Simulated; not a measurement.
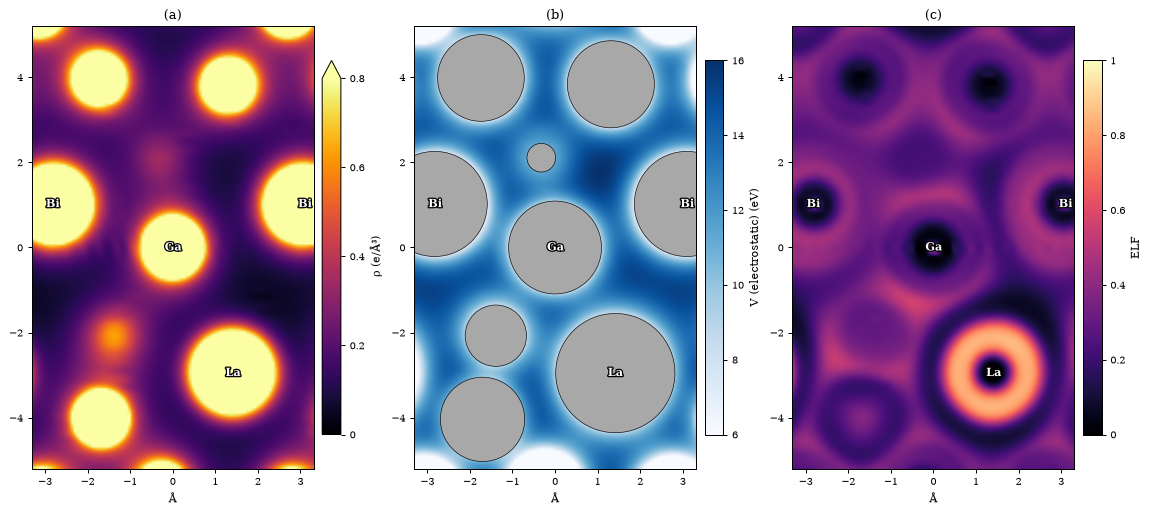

Figure 1: La₃Ga₈Ni₄Bi. (a) valence pseudo-density; (b) electrostatic potential (local pseudopotential plus Hartree) felt by an electron; (c) electron localisation function on the (011) plane of the calculation cell. Grey discs cover the atomic cores in the potential map.

Computed without spin polarisation.

Level of theory: DFT PBEsol, scalar-relativistic, plane waves, PAW.

Input file:

```
crystal:
  lattice:
    - [4.1604675925, 0.0, 4.1599468636]
    - [4.1604675925, 0.0, -4.1599468636]
    - [2.0802337962, 8.7923902268, 0.0]
  atoms:
    - { symbol: Ga, position: [0.2559862775, 0.2539365886, -0.0021171308] }
    - { symbol: Ga, position: [0.750325974, 0.7549582306, -0.0017865723] }
    - { symbol: Ga, position: [0.751708578, 0.251563858, -0.0004730104] }
    - { symbol: Ga, position: [0.2501302942, 0.7490642162, -0.0030218714] }
    - { symbol: Ga, position: [0.3927774084, 0.8938637116, 0.4180046048] }
    - { symbol: Ga, position: [0.890142146, 0.3987020787, 0.4217643466] }
    - { symbol: Ga, position: [0.6048187711, 0.1022865569, 0.5793190185] }
    - { symbol: Ga, position: [0.1023580791, 0.601247407, 0.5799032726] }
    - { symbol: La, position: [0.0689312114, 0.0701019691, 0.7186465992] }
    - { symbol: La, position: [0.5655104436, 0.5728063306, 0.7155729474] }
    - { symbol: Bi, position: [0.9343249488, 0.9196042416, 0.281005136] }
    - { symbol: La, position: [0.4266470017, 0.4354074548, 0.2835907195] }
    - { symbol: Ni, position: [0.4682882138, 0.9625290345, 0.1421863965] }
    - { symbol: Ni, position: [0.9605291128, 0.4627559852, 0.1463927857] }
    - { symbol: Ni, position: [0.5345807133, 0.0337931082, 0.8557802652] }
    - { symbol: Ni, position: [0.0341313011, 0.5345184368, 0.8586457222] }
basis:
  ecutwfc: 420
kpoints:
  mp_grid: { grid: [4, 4, 4] }
hamiltonian:
  xc: pbesol
scf:
  occupations: { method: gaussian, width: 0.05 }
output:
  forces: true
  stress: true
  eigenvalues: true
  write_density: true
  write_potential: true
  elf: true
  volumetric_format: npy
relax:
  adjacent_minimum: "off"
  f_tol: 0.03
  max_steps: 45
  cell: { stress_tol: 0.2 }
```

Command:

```sh
dft run input.yaml --threads 8 --pin off --max-ram 14336MiB --backend cpu --events-out ev --progress --plain --runs-dir out
```

The fields are those of the run's last geometry, not of the input's.

Question: Read the bonding off the picture.

Answer:
- The plane passes through Ga, La and Bi nuclei.
- Atoms just off the plane (Ga, 0.4 Å away and Ni, 0.5 Å away) can leave unmarked features too.
- Ga–Bi (3.01 Å): ρ is about 0.22 e/Å³ halfway; the ELF is about 0.35 at the midpoint.
- Between the atoms the lowest density in this plane is 0.04 e/Å³.
- The features right at La and Bi lie inside the PAW spheres, where the map follows smoothed inner orbitals and isn't to be read closely.
- Outside the cores the potential energy rises away from the atoms and is highest about 1.8 Å from the nearest atoms; its zero is arbitrary.

Question: Does the calculation give a band gap?

Answer: It is metallic or semimetallic at this level of theory: no gap opens.

Timing: the PBEsol cell relaxation behind this (16 atoms in its input) needed 11 min of wall time on 8 threads of Arm Neoverse V1, with a peak memory of 2.7 GiB. The host was shared with other jobs. The program was a development build.
